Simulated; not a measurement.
## Geometry relaxation, with input and output: SrTiO3 (charge −4) (part 1 of 2)

- system: SrTiO3 (5 atoms in the cell, total charge −4)
- method: DFT, PBE, plane waves, PAW, no spin polarisation

The structure was made by a generator, so it may or may not be a known phase. Some settings of this run were made unusual or wrong on purpose. Figures and captions count atoms from 1; the log counts them from 0 in places.

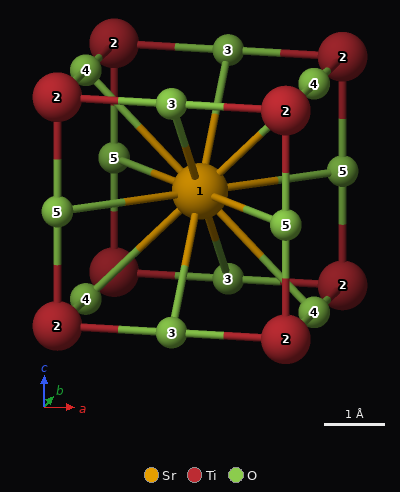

**Figure 1.** The input geometry (ball-and-stick view of the cell of the calculation, seen slightly off an axis; atoms are numbered from 1 in the order of the input). An atom can appear more than once, as a periodic image.

What the run reported

```tsv
quantity	value
outcome	converged
space group (tolerance 0.01 Å)	Pm-3m (221)
electrons treated	44
free energy	−7673.1836 eV
Fermi energy	20.852 eV
gap on the k-point mesh	none (metallic)
pressure	0.02 GPa
final volume	46.16 Å³
largest force (length of the vector) at the end	under 0.001 eV/Å
final cell	a = 3.587 Å, b = 3.587 Å, c = 3.587 Å, α = 90.00°, β = 90.00°, γ = 90.00°
hardware	1 thread of Arm Neoverse V1, 24 GiB of memory available, shared host
wall time	30 s
peak memory	0.35 GiB
```

A setting was made wrong on purpose: a charge that the system can't hold (`total_charge`). The cell cannot bind or give up so many electrons; the background charge dominates. The run converged all the same; its numbers are those of the faulty input and shouldn't be used. The cell is charged and computed with a neutralising background, so its energy and pressure depend on the cell and aren't those of a real crystal.

The input
```yaml
crystal:
  lattice:
    - [3.9368559996, 0.0, 0.0]
    - [0.0, 3.9368559996, 0.0]
    - [0.0, 0.0, 3.9368559996]
  atoms:
    - { symbol: Sr, position: [0.5, 0.5, 0.5] }
    - { symbol: Ti, position: [0.0, 0.0, 0.0] }
    - { symbol: O, position: [0.5, 0.0, 0.0] }
    - { symbol: O, position: [0.0, 0.5, 0.0] }
    - { symbol: O, position: [0.0, 0.0, 0.5] }
basis:
  ecutwfc: 420
kpoints:
  mp_grid: { grid: [8, 8, 8] }
hamiltonian:
  xc: pbe
scf:
  occupations: { method: gaussian, width: 0.02 }
  max_iter: 60
output:
  forces: true
  eigenvalues: true
  stress: true
relax:
  adjacent_minimum: "off"
  f_tol: 0.01
  max_steps: 80
  cell: { stress_tol: 0.05 }
total_charge: -4
```

Launch command:
```bash
dft run input.yaml --threads 1 --pin off --max-ram 2560MiB --backend cpu --events-out ev --progress --plain --runs-dir out
```

Log
```
The last accepted step is kept in [file] (removed where the run ends without a failure and the disk answers)
Engine: dft, aarch64-unknown-linux-gnu
Pseudopotentials: kind: paw
Pseudopotential: Sr, paw, valence charge 10, recommended cutoff 420 eV (normal), Sr.paw
Pseudopotential: Ti, paw, valence charge 12, recommended cutoff 420 eV (normal), Ti.paw
Pseudopotential: O, paw, valence charge 6, recommended cutoff 420 eV (normal), O.paw
Functional definition: PBE
  parameter kappa = 0.804
  parameter beta = 0.06672455060314922
  exchange = pbe_x(kappa = kappa, mu = beta*pi^2/3)
  correlation = pbe_c(beta = beta)
Crystal: 5 atoms, lattice volume = 61.017 Å³
Basis set: ecut = 420 eV, 1213 PW (Γ), exchange–correlation on 54×54×54 points (8 copies of the dense FFT grid, shifted against one another)
Bands: 27, of which v1, the nominal top of the filled ones, is band 22 counted from 1 (21 counted from 0)
Symmetry: 48 space group operations
Space group: Pm-3m (ITA 221), of the structure as read, at distance tolerance 3.9e-5 Å
k-points: 35 of 512
Non-local potential: Sr, projectors of the file, l = 0: 3, l = 1: 2, l = 2: 2
Non-local potential: Ti, projectors of the file, l = 0: 3, l = 1: 2, l = 2: 3, l = 3: 1
Non-local potential: O, projectors of the file, l = 0: 2, l = 1: 2, l = 2: 1
PAW form: soft (Blöchl's): semilocal exchange-correlation on the pseudo side does not see the compensation charge
PAW one-centre angular grid: Sr, 110 points (default); XC on 64 Gauss nodes
PAW one-centre angular grid: Ti, 590 points (default); XC on 64 Gauss nodes
PAW one-centre angular grid: O, 110 points (default); XC on 64 Gauss nodes
Initial density: superposition of atomic densities (neutral atoms scaled as one to the charged cell's electrons: chi_scale 0, normalization atom), corrected by the library's trained network
Initial wavefunctions: pseudopotential atomic-orbital guess
Functional: x = pbe(κ = 0.804, μ = 0.2195149727645171), c = pbe(β = 0.06672455060314922)
SCF iter   1: F=—  HF=-7710.388500 eV  |F-HF|=—  |Δ(HF+E_count)|=         —  Δρ=2.74e-1  dr2=6.38e1  ethr=1.77e-3  ⟨swp⟩=9.0  Hψ=5635  notcnv=0
preconditioner: auto → Resta (q_TF=auto, 2.584 Å⁻¹)  ε∞=5.8  [insulator: Δε(μ)=0.033 eV  Ē_g=12.659 eV  σ=0.020 eV  W_gap=0.53  n_scr=18 (ndim 8)  ℏωp=27.7 eV  f_vac=0.001  D(μ)=4.34/eV (n_scr^D=56)  ε∞_Penn≈5.8]
SCF iter   2: F=—  HF=-7697.926759 eV  |F-HF|=—  |Δ(HF+E_count)|=    1.25e1  Δρ=1.18e-1  dr2=1.28e1  ethr=1.77e-3  ⟨swp⟩=4.3  Hψ=2843  notcnv=0  defer=25
SCF iter   3: F=—  HF=-7696.946174 eV  |F-HF|=—  |Δ(HF+E_count)|=   9.81e-1  Δρ=4.58e-2  dr2=1.51e0  ethr=1.77e-3  ⟨swp⟩=3.7  Hψ=2342  notcnv=0  defer=30
SCF iter   4: F=—  HF=-7696.859553 eV  |F-HF|=—  |Δ(HF+E_count)|=   8.66e-2  Δρ=1.90e-2  dr2=2.31e-1  ethr=1.77e-3  ⟨swp⟩=2.3  Hψ=1867  notcnv=0  defer=33
SCF iter   5: F=—  HF=-7696.867675 eV  |F-HF|=—  |Δ(HF+E_count)|=   8.12e-3  Δρ=5.36e-3  dr2=1.60e-2  ethr=5.24e-4  ⟨swp⟩=2.5  Hψ=1695  notcnv=0  defer=33
SCF iter   6: F=—  HF=-7696.867510 eV  |F-HF|=—  |Δ(HF+E_count)|=   1.66e-4  Δρ=7.68e-4  dr2=3.62e-4  ethr=3.63e-5  ⟨swp⟩=2.7  Hψ=1363  notcnv=0  defer=33
SCF iter   7: F=—  HF=-7696.867517 eV  |F-HF|=—  |Δ(HF+E_count)|=   7.23e-6  Δρ=1.73e-4  dr2=1.19e-5  ethr=8.22e-7  ⟨swp⟩=2.4  Hψ=1625  notcnv=0  defer=33
SCF iter   8: F=—  HF=-7696.868487 eV  |F-HF|=—  |Δ(HF+E_count)|=   9.70e-4  Δρ=7.89e-5  dr2=6.84e-6  ethr=2.70e-8  ⟨swp⟩=2.0  Hψ=1696  notcnv=0  defer=33
SCF iter   9: F=—  HF=-7696.868486 eV  |F-HF|=—  |Δ(HF+E_count)|=   5.18e-7  Δρ=1.58e-5  dr2=2.15e-7  ethr=1.55e-8  ⟨swp⟩=1.5  Hψ=953  notcnv=0  defer=33
SCF iter  10: F=-7696.868486 eV  HF=-7696.868486 eV  |F-HF|=1.80e-9  |Δ(HF+E_count)|=   2.80e-8  Δρ=3.33e-6  dr2=4.09e-9  ethr=2.27e-10  ⟨swp⟩=8.8  Hψ=4339  notcnv=0
SCF 1 converged in 10 iterations: F = -7696.868486 eV  dr2 = 4.09e-9
  greatest PAW one-centre occupation: 1.003 electrons in one spin orbital (limit 2), on the Ti atom at site 1 (counted from 0), in its partial waves of l = 1
relax step   1: F+E_penalty+E_count = -7696.86848600 eV  Δ(F+E_penalty+E_count) = +0.000e0 eV  max|allowed force component| = 3.450e-29 eV/Å  Δτ_max = 0.0000 Å  P = -36.621 GPa  Ω = 61.017 Å³  (10 SCF iters, dr2 threshold 1.00e-7 eV, accepted)
Crystal: 5 atoms, lattice volume = 52.521 Å³
Basis set: ecut = 420 eV, 1021 PW (Γ), exchange–correlation on 54×54×54 points (8 copies of the dense FFT grid, shifted against one another)
Initial density: handed on by an earlier stage of this run
Initial wavefunctions: those handed on with the density
iter 1 solved again at ethr=1.03e-3 eV; its pass at ethr=3.10e-3 eV (dr2=4.52e-1 eV) is discarded
SCF iter   1: F=—  HF=-7685.574745 eV  |F-HF|=—  |Δ(HF+E_count)|=         —  Δρ=2.24e-2  dr2=4.47e-1  ethr=1.03e-3  ⟨swp⟩=1.0  Hψ=5811  notcnv=0
preconditioner: auto → Kerker (q_TF=auto, 2.649 Å⁻¹)  [metal: Δε(μ)=0.017 eV  Ē_g=14.214 eV  σ=0.020 eV  W_gap=0.45  n_scr=18 (ndim 8)  ℏωp=29.9 eV  f_vac=0.000  D(μ)=4.81/eV (n_scr^D=56)]
SCF iter   2: F=—  HF=-7685.531613 eV  |F-HF|=—  |Δ(HF+E_count)|=   4.31e-2  Δρ=7.18e-3  dr2=4.09e-2  ethr=1.02e-3  ⟨swp⟩=2.0  Hψ=1112  notcnv=0
SCF iter   3: F=—  HF=-7685.529700 eV  |F-HF|=—  |Δ(HF+E_count)|=   1.91e-3  Δρ=2.09e-3  dr2=1.31e-3  ethr=9.29e-5  ⟨swp⟩=2.2  Hψ=1186  notcnv=0
SCF iter   4: F=—  HF=-7685.530004 eV  |F-HF|=—  |Δ(HF+E_count)|=   3.04e-4  Δρ=4.13e-4  dr2=7.58e-5  ethr=2.98e-6  ⟨swp⟩=2.2  Hψ=1818  notcnv=0  defer=2
SCF iter   5: F=—  HF=-7685.530363 eV  |F-HF|=—  |Δ(HF+E_count)|=   3.59e-4  Δρ=1.19e-4  dr2=4.60e-6  ethr=1.72e-7  ⟨swp⟩=2.4  Hψ=1665  notcnv=0  defer=2
SCF iter   6: F=—  HF=-7685.530363 eV  |F-HF|=—  |Δ(HF+E_count)|=   2.29e-7  Δρ=4.40e-5  dr2=1.71e-6  ethr=1.14e-9  ⟨swp⟩=7.2  Hψ=4608  notcnv=0
SCF iter   7: F=-7685.530363 eV  HF=-7685.530363 eV  |F-HF|=9.91e-8  |Δ(HF+E_count)|=   1.83e-7  Δρ=1.24e-5  dr2=1.30e-7  ethr=1.14e-9  ⟨swp⟩=3.6  Hψ=3594  notcnv=0
SCF 2 converged in 7 iterations: F = -7685.530363 eV  dr2 = 1.30e-7
  greatest PAW one-centre occupation: 1.006 electrons in one spin orbital (limit 2), on the Ti atom at site 1 (counted from 0), in its partial waves of l = 1
relax step   2: F+E_penalty+E_count = -7685.53036282 eV  Δ(F+E_penalty+E_count) = +1.134e1 eV  max|allowed force component| = 1.824e-30 eV/Å  Δτ_max = 0.0000 Å  P = -23.423 GPa  Ω = 52.521 Å³  energy of the carried Pulay correction = +3.122e-2 eV  (7 SCF iters, dr2 threshold 5.00e-7 eV, accepted)
Crystal: 5 atoms, lattice volume = 44.853 Å³
Basis set: ecut = 420 eV, 895 PW (Γ), exchange–correlation on 54×54×54 points (8 copies of the dense FFT grid, shifted against one another)
iter 1 solved again at ethr=5.35e-4 eV; its pass at ethr=3.10e-3 eV (dr2=2.35e-1 eV) is discarded
SCF iter   1: F=—  HF=-7670.104807 eV  |F-HF|=—  |Δ(HF+E_count)|=         —  Δρ=2.33e-2  dr2=2.34e-1  ethr=5.35e-4  ⟨swp⟩=1.0  Hψ=5924  notcnv=0
preconditioner: auto → Resta (q_TF=auto, 2.720 Å⁻¹)  ε∞=5.5  [insulator: Δε(μ)=0.101 eV  Ē_g=15.281 eV  σ=0.020 eV  W_gap=0.80  n_scr=18 (ndim 8)  ℏωp=32.3 eV  f_vac=0.000  D(μ)=2.51/eV (n_scr^D=26)  ε∞_Penn≈5.5]
SCF iter   2: F=—  HF=-7670.069353 eV  |F-HF|=—  |Δ(HF+E_count)|=   3.55e-2  Δρ=7.86e-3  dr2=2.35e-2  ethr=5.32e-4  ⟨swp⟩=2.1  Hψ=1415  notcnv=0
SCF iter   3: F=—  HF=-7670.069377 eV  |F-HF|=—  |Δ(HF+E_count)|=   2.31e-5  Δρ=1.94e-3  dr2=1.05e-3  ethr=5.34e-5  ⟨swp⟩=2.2  Hψ=1485  notcnv=0  defer=3
SCF iter   4: F=—  HF=-7670.069794 eV  |F-HF|=—  |Δ(HF+E_count)|=   4.18e-4  Δρ=8.19e-4  dr2=5.67e-4  ethr=2.38e-6  ⟨swp⟩=2.1  Hψ=1853  notcnv=0  defer=4
SCF iter   5: F=—  HF=-7670.069722 eV  |F-HF|=—  |Δ(HF+E_count)|=   7.26e-5  Δρ=1.71e-4  dr2=1.76e-5  ethr=1.29e-6  ⟨swp⟩=1.4  Hψ=971  notcnv=0  defer=4
SCF iter   6: F=—  HF=-7670.069666 eV  |F-HF|=—  |Δ(HF+E_count)|=   5.58e-5  Δρ=4.35e-5  dr2=5.26e-7  ethr=4.00e-8  ⟨swp⟩=2.0  Hψ=1688  notcnv=0  defer=4
SCF iter   7: F=-7670.069666 eV  HF=-7670.069666 eV  |F-HF|=1.78e-7  |Δ(HF+E_count)|=   1.68e-7  Δρ=1.85e-5  dr2=2.04e-7  ethr=1.14e-9  ⟨swp⟩=6.3  Hψ=3934  notcnv=0
the search or the solves at the SCF's close seem to have found levels that the self-consistency loop had missed (the run counts 1). By its estimate they hold under 1e-12 electrons; where the run keeps them, the occupations were computed again with them
SCF 3 converged in 7 iterations: F = -7670.069666 eV  dr2 = 2.04e-7
  greatest PAW one-centre occupation: 1.010 electrons in one spin orbital (limit 2), on the Ti atom at site 1 (counted from 0), in its partial waves of l = 1
relax step   3: F+E_penalty+E_count = -7670.06966582 eV  Δ(F+E_penalty+E_count) = +1.546e1 eV  max|allowed force component| = 6.774e-30 eV/Å  Δτ_max = 0.0000 Å  P = +8.347 GPa  Ω = 44.853 Å³  energy of the carried Pulay correction = +6.372e-2 eV  (7 SCF iters, dr2 threshold 5.00e-7 eV, accepted)
Crystal: 5 atoms, lattice volume = 46.641 Å³
Basis set: ecut = 420 eV, 925 PW (Γ), exchange–correlation on 54×54×54 points (8 copies of the dense FFT grid, shifted against one another)
iter 1 solved again at ethr=5.50e-5 eV; its pass at ethr=3.10e-3 eV (dr2=2.42e-2 eV) is discarded
SCF iter   1: F=—  HF=-7674.295253 eV  |F-HF|=—  |Δ(HF+E_count)|=         —  Δρ=7.26e-3  dr2=2.37e-2  ethr=5.50e-5  ⟨swp⟩=1.5  Hψ=5507  notcnv=0
preconditioner: auto → Kerker (q_TF=auto, 2.702 Å⁻¹)  [metal: Δε(μ)=0.015 eV  Ē_g=14.934 eV  σ=0.020 eV  W_gap=0.39  n_scr=18 (ndim 8)  ℏωp=31.7 eV  f_vac=0.000  D(μ)=6.82/eV (n_scr^D=92)]
SCF iter   2: F=—  HF=-7674.291903 eV  |F-HF|=—  |Δ(HF+E_count)|=   3.35e-3  Δρ=2.42e-3  dr2=2.51e-3  ethr=5.38e-5  ⟨swp⟩=2.2  Hψ=1391  notcnv=0
SCF iter   3: F=—  HF=-7674.291774 eV  |F-HF|=—  |Δ(HF+E_count)|=   1.29e-4  Δρ=5.23e-4  dr2=4.86e-5  ethr=5.71e-6  ⟨swp⟩=2.1  Hψ=1481  notcnv=0
SCF iter   4: F=—  HF=-7674.291832 eV  |F-HF|=—  |Δ(HF+E_count)|=   5.75e-5  Δρ=9.43e-5  dr2=6.25e-6  ethr=1.10e-7  ⟨swp⟩=2.0  Hψ=1775  notcnv=0
iter 5 did not close the SCF: its close was put off for the readings that it lacked (scf_convergence_deferred on its scf_iter line)
SCF iter   5: F=-7674.291831 eV  HF=-7674.291831 eV  |F-HF|=9.45e-8  |Δ(HF+E_count)|=   8.13e-7  Δρ=3.27e-5  dr2=3.91e-7  ethr=1.42e-8  ⟨swp⟩=1.9  Hψ=1142  notcnv=0
SCF iter   6: F=-7674.291831 eV  HF=-7674.291831 eV  |F-HF|=4.86e-8  |Δ(HF+E_count)|=   2.20e-8  Δρ=9.95e-6  dr2=7.68e-8  ethr=8.89e-10  ⟨swp⟩=2.7  Hψ=3578  notcnv=0
SCF 4 converged in 6 iterations: F = -7674.291831 eV  dr2 = 7.68e-8
  greatest PAW one-centre occupation: 1.009 electrons in one spin orbital (limit 2), on the Ti atom at site 1 (counted from 0), in its partial waves of l = 1
relax step   4: F+E_penalty+E_count = -7674.29183078 eV  Δ(F+E_penalty+E_count) = -4.222e0 eV  max|allowed force component| = 2.971e-30 eV/Å  Δτ_max = 0.0000 Å  P = -1.932 GPa  Ω = 46.641 Å³  energy of the carried Pulay correction = +5.573e-2 eV  (6 SCF iters, dr2 threshold 5.00e-7 eV, accepted)
Crystal: 5 atoms, lattice volume = 46.276 Å³
iter 1 solved again at ethr=2.12e-6 eV; its pass at ethr=3.10e-3 eV (dr2=9.32e-4 eV) is discarded
SCF iter   1: F=—  HF=-7673.465082 eV  |F-HF|=—  |Δ(HF+E_count)|=         —  Δρ=1.45e-3  dr2=1.01e-3  ethr=2.12e-6  ⟨swp⟩=2.4  Hψ=5297  notcnv=0
preconditioner: auto → Kerker (q_TF=auto, 2.705 Å⁻¹)  [metal: Δε(μ)=0.008 eV  Ē_g=15.018 eV  σ=0.020 eV  W_gap=0.22  n_scr=18 (ndim 8)  ℏωp=31.8 eV  f_vac=0.000  D(μ)=5.23/eV (n_scr^D=80)]
SCF iter   2: F=—  HF=-7673.464957 eV  |F-HF|=—  |Δ(HF+E_count)|=   1.25e-4  Δρ=4.86e-4  dr2=1.16e-4  ethr=2.12e-6  ⟨swp⟩=1.8  Hψ=980  notcnv=0
SCF iter   3: F=—  HF=-7673.464959 eV  |F-HF|=—  |Δ(HF+E_count)|=   2.37e-6  Δρ=1.05e-4  dr2=1.94e-6  ethr=2.63e-7  ⟨swp⟩=2.1  Hψ=1277  notcnv=0
iter 4 did not close the SCF: its close was put off for the readings that it lacked (scf_convergence_deferred on its scf_iter line)
SCF iter   4: F=-7673.464960 eV  HF=-7673.464960 eV  |F-HF|=5.93e-8  |Δ(HF+E_count)|=   1.06e-6  Δρ=1.78e-5  dr2=9.04e-8  ethr=4.42e-9  ⟨swp⟩=2.1  Hψ=1610  notcnv=0
iter 5 did not close the SCF: its close was put off for the readings that it lacked (scf_convergence_deferred on its scf_iter line)
SCF iter   5: F=-7673.464960 eV  HF=-7673.464960 eV  |F-HF|=6.97e-10  |Δ(HF+E_count)|=   1.37e-8  Δρ=4.41e-6  dr2=5.44e-9  ethr=2.05e-10  ⟨swp⟩=2.0  Hψ=1314  notcnv=0
SCF iter   6: F=-7673.464960 eV  HF=-7673.464960 eV  |F-HF|=6.98e-10  |Δ(HF+E_count)|=  1.42e-10  Δρ=1.22e-6  dr2=1.03e-9  ethr=1.24e-11  ⟨swp⟩=1.0  Hψ=2802  notcnv=0
SCF 5 converged in 6 iterations: F = -7673.464960 eV  dr2 = 1.03e-9
relax step   5: F+E_penalty+E_count = -7673.46496046 eV  Δ(F+E_penalty+E_count) = +8.269e-1 eV  max|allowed force component| = 2.656e-30 eV/Å  Δτ_max = 0.0000 Å  P = -0.009 GPa  Ω = 46.276 Å³  energy of the carried Pulay correction = +5.734e-2 eV  (6 SCF iters, dr2 threshold 5.00e-7 eV, accepted)
Basis set: ecut = 420 eV, 895 PW (Γ), exchange–correlation on 48×48×48 points (8 copies of the dense FFT grid, shifted against one another)
Initial wavefunctions: pseudopotential atomic-orbital guess (no wavefunctions were taken with the density)
iter 1 solved again at ethr=4.66e-6 eV; its pass at ethr=3.10e-3 eV (dr2=2.05e-3 eV) is discarded
SCF iter   1: F=—  HF=-7673.449609 eV  |F-HF|=—  |Δ(HF+E_count)|=         —  Δρ=8.87e-4  dr2=4.56e-5  ethr=4.66e-6  ⟨swp⟩=2.7  Hψ=7098  notcnv=0
preconditioner: auto → Kerker (q_TF=auto, 2.705 Å⁻¹)  [metal: Δε(μ)=0.016 eV  Ē_g=15.025 eV  σ=0.020 eV  W_gap=0.39  n_scr=18 (ndim 8)  ℏωp=31.8 eV  f_vac=0.000  D(μ)=5.92/eV (n_scr^D=80)]
SCF iter   2: F=—  HF=-7673.447256 eV  |F-HF|=—  |Δ(HF+E_count)|=   2.35e-3  Δρ=4.64e-4  dr2=1.39e-5  ethr=1.04e-7  ⟨swp⟩=2.0  Hψ=1713  notcnv=0
SCF iter   3: F=—  HF=-7673.447277 eV  |F-HF|=—  |Δ(HF+E_count)|=   2.11e-5  Δρ=5.47e-5  dr2=5.61e-7  ethr=3.16e-8  ⟨swp⟩=2.1  Hψ=1513  notcnv=0
SCF iter   4: F=—  HF=-7673.447280 eV  |F-HF|=—  |Δ(HF+E_count)|=   3.40e-6  Δρ=9.87e-6  dr2=1.83e-8  ethr=1.27e-9  ⟨swp⟩=2.0  Hψ=1324  notcnv=0
SCF iter   5: F=—  HF=-7673.447280 eV  |F-HF|=—  |Δ(HF+E_count)|=   3.56e-9  Δρ=2.42e-6  dr2=4.35e-9  ethr=4.16e-11  ⟨swp⟩=2.1  Hψ=1658  notcnv=0
SCF iter   6: F=—  HF=-7673.447280 eV  |F-HF|=—  |Δ(HF+E_count)|=  7.95e-10  Δρ=7.13e-7  dr2=1.84e-10  ethr=9.89e-12  ⟨swp⟩=2.1  Hψ=1247  notcnv=0
SCF iter   7: F=-7673.447280 eV  HF=-7673.447280 eV  |F-HF|=9.09e-13  |Δ(HF+E_count)|=  1.91e-11  Δρ=1.92e-7  dr2=8.44e-12  ethr=1.00e-12  ⟨swp⟩=5.0  Hψ=3716  notcnv=0
SCF 6 converged in 7 iterations: F = -7673.447280 eV  dr2 = 8.44e-12
  greatest PAW one-centre occupation: 1.008 electrons in one spin orbital (limit 2), on the Ti atom at site 1 (counted from 0), in its partial waves of l = 1
```
